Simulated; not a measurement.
# Formation energy of H_i in Li₆MgBr₈

An H interstitial, placed at a bond centre next to Br (H_i) in Li₆MgBr₈ (Fm3̄m), in a supercell of 60 atoms, by PBEsol. Formation energies are given with chemical potentials of the pure elements. Each straight piece belongs to one charge state, whose charge is the slope; dots mark the transition levels.

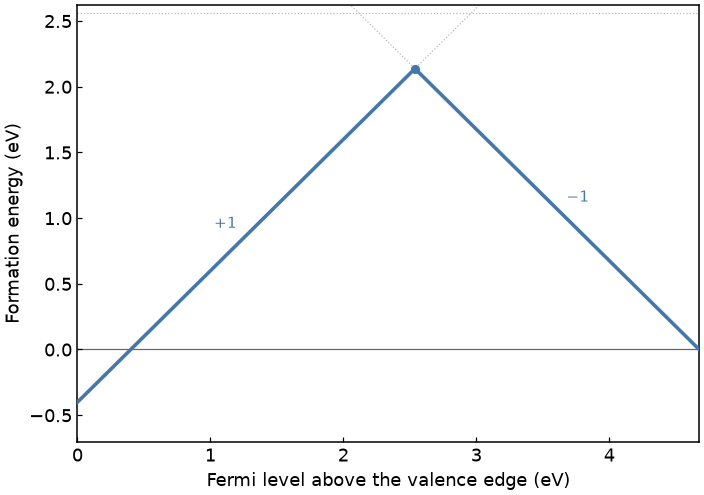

**Which charge state is the lowest with the Fermi level 3.7 eV above the valence edge, and what does the defect cost there?** −1, at 0.98 eV.

**Where is the level ε(+1/−1)?** 2.54 eV above the valence edge, which is 2.14 eV below the conduction edge.

Where a line runs below zero the crystal would take up the defect until the Fermi level has moved. Charge states from +1 to −1 were run. Only this site was run; in some charge states another one may be lower. The corrections for finite cell size reach 0.20 eV. PBEsol gives a gap of 4.68 eV, probably less than the measured one, and it can misplace deep levels by an eV or more. The chemical potential of H is that of the pure element; where a compound with the host's elements holds it more firmly, the true limit is lower, which raises all these energies alike and leaves the levels alone. The host's structure is taken as given; whether Li₆MgBr₈ has it at room conditions isn't tested.

Values given without a source come from calculations.

Measured cost of this study's runs, whether or not they are used above, all on 4 threads of Arm Neoverse V1, shared host:

| run | level | formula | atoms | charge | k-mesh | cutoff | runs | wall time |
| --- | --- | --- | --- | --- | --- | --- | --- | --- |
| relaxation of atoms | PBEsol | Li24Mg4HBr32 | 61 | -1 | 1×1×1 | 420 eV | 1 | 2.8 min |
| relaxation of atoms | PBEsol, spin-polarised | Li24Mg4HBr32 | 61 | 0 | 1×1×1 | 420 eV | 1 | 5.1 min |
| relaxation of atoms | PBEsol | Li24Mg4HBr32 | 61 | +1 | 1×1×1 | 420 eV | 1 | 2.3 min |
| relaxation of atoms | PBEsol | Li6MgBr8 | 60 | 0 | 1×1×1 | 420 eV | 1 | 15 s |
| SCF and bands | PBEsol | Li6MgBr8 | 15 | 0 | 5×5×5 | 420 eV | 2 | 17 to 18 s each |
| SCF, from a saved state | PBEsol | Li24Mg4HBr32 | 61 | -1 | 2×2×2 | 420 eV | 1 | 1.7 min |
| SCF, from a saved state | PBEsol, spin-polarised | Li24Mg4HBr32 | 61 | 0 | 2×2×2 | 420 eV | 2 | 3.5 to 3.8 min each |
| SCF and fields at the nuclei, from a saved state | PBEsol, spin-polarised | Li24Mg4HBr32 | 61 | 0 | 2×2×2 | 420 eV | 1 | 3.8 min |
| SCF, from a saved state | PBEsol | Li24Mg4HBr32 | 61 | +1 | 2×2×2 | 420 eV | 1 | 1.8 min |
| SCF | PBEsol | Li6MgBr8 | 60 | 0 | 2×2×2 | 420 eV | 1 | 14 s |
| place-levels (post-processing) | PBEsol | Li24Mg4HBr32 | 61 | 0 | – | – | 1 | 0.4 s |

Each time is that of one step. Some steps read the files of earlier runs, which need not all be listed here.
